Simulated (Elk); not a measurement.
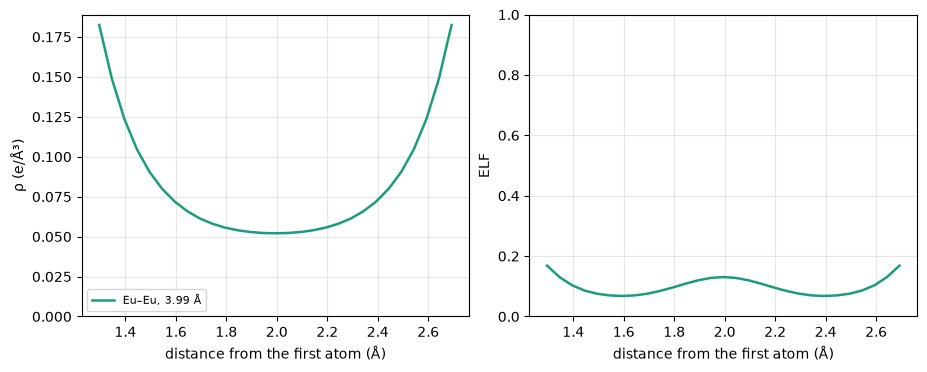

Eu. Electron density and electron localisation function along straight lines between neighbouring atoms. The curves leave out the atomic cores.

Space group Im-3m; the SCF solution may not be the lowest one; no Hubbard U on the f states and no spin–orbit coupling; spin-polarised.

Method: Elk, Kohn-Sham DFT of a periodic cell, PBE, APW+lo converged.

The calculation treats all electrons.

### What can be read from the curves?

Eu–Eu (3.99 Å): the density is about 0.05 e/Å³ at the midpoint; the ELF is about 0.15 at the midpoint (no localised pair shows between them).

Timing: the PBE single point behind this took 40 s of wall time on 4 threads of AMD EPYC 7R43 (Zen 3). Command: `OMP_NUM_THREADS=4 elk`. The host was shared with other jobs, which can slow a run.
